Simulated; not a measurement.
# Optical response of SrTiO₃

Tausonite (SrTiO₃), space group Pm3̄m (No. 221); a = 3.905 Å. The run used PBE, from independent transitions between the bands, on a mesh of 8 × 8 × 8 k-points with the bands interpolated in between, with Gaussian lines of 0.17 eV full width.

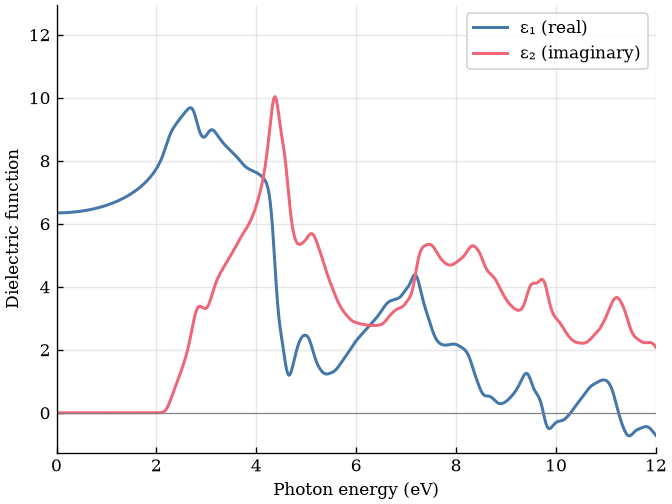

With the ions held still, the dielectric constant at zero frequency is 6.35; its root, 2.52, is the refractive index between the lattice vibrations and the gap. ε₂ is largest at 4.4 eV, where it reaches 10.0, with further clear peaks at 7.5, 8.3 and 9.7 eV. ε₁ first turns negative at 9.7 eV. The smallest vertical gap is 2.23 eV.

The attraction between electron and hole is left out; it would move strength to lower energies. Local fields are left out too. The smallest gap of all, 1.89 eV, is indirect; the weak absorption that sets in there needs phonons and is missing here. PBE as a rule gives too small gaps, so direct absorption probably starts at a higher energy in the real crystal.

Values given without a source come from calculations.

Cost of the run (SCF, optical response and bands, PBE, SrTiO3, 5 atoms, k-mesh 6×6×6, cutoff 420 eV, dense mesh 8×8×8): 28 s of wall time on 4 threads of Arm Neoverse N1, shared host.
